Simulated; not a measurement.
# CPO (doublet): correlated methods under varied settings at a displaced geometry (v2)

Aim: run CPO (doublet) at one geometry under a spread of methods and options, and see what each costs and gives.

The runs use an electronic-structure code, Gaussian basis; the settings change from run to run.

16 further runs of the same task are left out: 4 that didn't finish, 12 set aside as unsound or not needed. Runs told in other sessions of the task aren't counted.

### Step 1. The geometry

The geometry is a PBE0/def2-TZVP stationary point (not a proven minimum) with its atoms shifted at random (size 0.100 Å).

3 atoms, charge 0, spin multiplicity 2.

Atoms are counted from 1 here; the program's logs count them from 0.

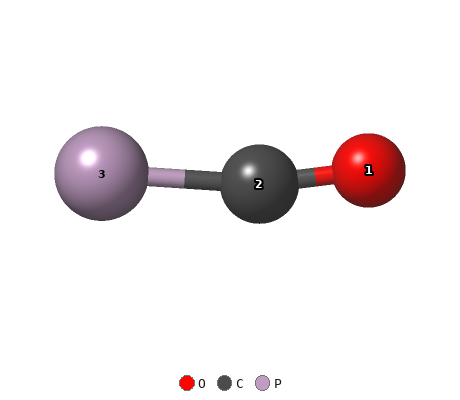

The structure; oxygen red, carbon dark grey, phosphorus pink; atoms are numbered from 1 in the order of the file.

Coordinates:

```
O     0.0844    0.0052    1.3181
C    -0.0805    0.0136    0.1730
P    -0.0039   -0.0188   -1.4911
```

### Step 2. BCCD on UHF/cc-pVDZ

Input file in.yaml:

```yaml
crystal:
  periodic: [false, false, false]
  atoms:
    - {symbol: O, position_ang: [0.084376, 0.005225, 1.318098]}
    - {symbol: C, position_ang: [-0.080498, 0.013599, 0.172991]}
    - {symbol: P, position_ang: [-0.003878, -0.018825, -1.491089]}
basis:
  gaussian: {orbitals: cc-pVDZ}
magnetization: {spin_polarized: true, initial_magnetization: 1}
correlation: {method: bccd, electrons: valence}
```

Started as:

```bash
dft run in.yaml --threads 1 --pin off --events-out ev --progress --plain --max-ram 2393MiB
```

Output, shortened:

```text
Functional definition: HF
  name "HF"
  cite "Fock, Z. Phys. 61, 126 (1930) doi:10.1007/BF01340294"
  parent pbe
[...]
454 factors; integrals over basis functions are off by at most 1.2e-3 eV
[...]
mean field -12338.62114353 eV, -453.4359636071 hartree, gradient 2.8e-6 eV, S^2 0.797471; 11 other end points of the search recorded, 0 dependent functions left out
determinant -12338.62114353 eV, -453.4359636071 hartree, with singles and doubles -12349.77171045 eV, -453.8457393830 hartree
determinant -12338.60490427 eV, -453.4353668252 hartree, with singles and doubles -12349.75701241 eV, -453.8451992402 hartree
determinant -12335.48395936 eV, -453.3206742150 hartree, with singles and doubles -12345.79445561 eV, -453.6995779636 hartree
determinant -12335.29742669 eV, -453.3138192658 hartree, with singles and doubles -12345.60081702 eV, -453.6924618766 hartree
determinant -12338.62114353 eV, -453.4359636071 hartree, with singles and doubles -12349.77309659 eV, -453.8457903229 hartree
determinant -12338.60490427 eV, -453.4353668252 hartree, with singles and doubles -12349.75850570 eV, -453.8452541174 hartree
7 core orbitals not correlated: weight in the atoms' cores, before any rotation towards them, 1.000 or more for the frozen orbitals, at most 0.000 for the correlated occupied ones
reference -12338.62114353 eV, -453.4359636071 hartree; 8, 7 occupied and 31, 32 virtual orbitals, 454 factors
second order -10.71592340 eV of doubles, -0.00000000 eV of singles
cycle   1  -11.09044980 eV  change    6.2e-2 eV  update   1.8e-2
[...]
cycle  11  -11.09968253 eV  change    1.4e-6 eV  update   1.0e-5
Total energy: -12349.72082607 eV, -453.8438694165 hartree
```

Run time: 7.5 s. Hardware: 1 thread of Arm Neoverse V1, shared host.

From the report: ⟨S²⟩ of the determinant 0.797 (pure doublet: 0.75); correlation -11.0997 eV; largest double amplitude 0.09.

### Step 3. CCSD(T)/def2-SVP

Edit in.yaml of step 2 so:

```diff
@@ -7,4 +7,6 @@
 basis:
-  gaussian: {orbitals: cc-pVDZ}
+  gaussian: {orbitals: def2-SVP, point_charges: [{charge: -0.50, position_ang: [3.455, 0.872, 0.006]}]}
 magnetization: {spin_polarized: true, initial_magnetization: 1}
-correlation: {method: bccd, electrons: valence}
+hamiltonian: {xc: {name: PBE}}
+correlation: {method: ccsd_t, electrons: outside_noble_gas}
+output: {forces: true}
```

The command is unchanged.

Output, shortened:

```text
Functional definition: PBE
  name "PBE"
  cite "Perdew, Burke & Ernzerhof, Phys. Rev. Lett. 77, 3865 (1996) doi:10.1103/PhysRevLett.77.3865"
  parent pbe
[...]
430 factors; integrals over basis functions are off by at most 1.3e-3 eV
[...]
mean field -12358.40142877 eV, -454.1628756818 hartree, gradient 6.8e-6 eV, S^2 0.753517; 4 other end points of the search recorded, 0 dependent functions left out
7 core orbitals not correlated: weight in the atoms' cores, before any rotation towards them, 1.000 or more for the frozen orbitals, at most 0.000 for the correlated occupied ones
reference -12332.13617088 eV, -453.1976452576 hartree; 8, 7 occupied and 31, 32 virtual orbitals, 430 factors
second order -11.69455450 eV of doubles, -0.59219592 eV of singles
cycle   1  -11.03379089 eV  change     1.2e0 eV  update   1.5e-1
[...]
cycle  25  -11.73812545 eV  change    3.2e-8 eV  update   4.2e-8
perturbative correction -0.60059814 eV, -0.0220715744 hartree
[...]
the multipliers restart with 30 DIIS vectors
Total energy: -12344.47489446 eV, -453.6510849858 hartree
Atom 0 at     0.084376     0.005225     1.318098 Å, force    -0.287572     0.067879     1.662835 eV/Å
Atom 1 at    -0.080498     0.013599     0.172991 Å, force     0.644747    -0.107278    -1.119584 eV/Å
Atom 2 at    -0.003878    -0.018825    -1.491089 Å, force    -0.284587     0.058159    -0.521240 eV/Å
Dipole moment:     0.048986     0.017164    -0.056147 e Å
```

Wall time 36 s (1 thread of Arm Neoverse V1, shared host).

From the report: ⟨S²⟩ of the determinant 0.754 (pure doublet: 0.75); correlation -12.3387 eV; T1 0.015; largest double amplitude 0.09. The orbitals are Kohn-Sham ones, so correlation energy and T1 don't compare with those on Hartree-Fock orbitals.

### Step 4. CCSDT/6-31G

Input file in.yaml:

```yaml
crystal:
  periodic: [false, false, false]
  atoms:
    - {symbol: O, position_ang: [0.084376, 0.005225, 1.318098]}
    - {symbol: C, position_ang: [-0.080498, 0.013599, 0.172991]}
    - {symbol: P, position_ang: [-0.003878, -0.018825, -1.491089]}
basis:
  gaussian: {orbitals: 6-31G}
magnetization: {spin_polarized: true, initial_magnetization: 1}
hamiltonian: {xc: {name: r2SCAN}}
correlation: {method: ccsdt, electrons: all, diis_vectors: 12}
```

Launched as before.

Output, shortened:

```text
Functional definition: r2SCAN
  name "r2SCAN"
  cite "Furness, Kaplan, Ning, Perdew & Sun, J. Phys. Chem. Lett. 11, 8208 (2020) doi:10.1021/acs.jpclett.0c02405"
  cite "Furness, Kaplan, Ning, Perdew & Sun, J. Phys. Chem. Lett. 11, 9248 (2020) doi:10.1021/acs.jpclett.0c03077"
  parent r2scan
[...]
600 factors; integrals over basis functions are off by at most 4.0e-8 eV
[...]
mean field -12366.44179483 eV, -454.4583536846 hartree, gradient 4.8e-9 eV, S^2 0.755223; 6 other end points of the search recorded, 0 dependent functions left out
reference -12334.74486118 eV, -453.2935128580 hartree; 15, 14 occupied and 16, 17 virtual orbitals, 600 factors
second order -8.12257540 eV of doubles, -0.46130459 eV of singles
cycle   1  -7.27865995 eV  change     1.3e0 eV  update   1.6e-1
[...]
cycle  17  -8.28682798 eV  change   -1.8e-6 eV  update   1.3e-6
Total energy: -12343.03168916 eV, -453.5980481692 hartree
```

Run time: 41 s. Hardware: 1 thread of Arm Neoverse V1, shared host; peak memory 0.44 GiB.

From the report: ⟨S²⟩ of the determinant 0.755 (pure doublet: 0.75); correlation -8.2868 eV; T1 0.010; largest double amplitude 0.11. The orbitals are Kohn-Sham ones, so correlation energy and T1 don't compare with those on Hartree-Fock orbitals.

### Step 5. All runs side by side

Where basis and cores are those of an earlier UCCSDT(Q)/cc-pVDZ run (-12350.3624 eV), and the records show the same count of frozen orbitals and kind of state, the miss against it is given; a blank cell means that this couldn't be shown.

```
                                                    level         correlated  functions  energy (eV)  from UCCSDT(Q) (meV)   time
                                      BCCD on UHF/cc-pVDZ            valence         46  -12349.7208                 641.6  7.5 s
CCSD(T)/def2-SVP (beside a point charge, on PBE orbitals)  outside noble gas         46  -12344.4749                         36 s
                         CCSDT/6-31G (on r2SCAN orbitals)                all         31  -12343.0317                         41 s
```

### Step 6. Outcome

| quantity | value |
| --- | --- |
| runs | 3 |
| quickest | BCCD on UHF/cc-pVDZ, 7.5 s |
| slowest | CCSDT/6-31G (on r2SCAN orbitals), 41 s |

What this shows: Total energies in different bases, with other cores or another treatment of relativity can't be set against each other. CCSDT/6-31G (on r2SCAN orbitals) took 5 times as long as BCCD on UHF/cc-pVDZ; the jobs differ in more than the method.
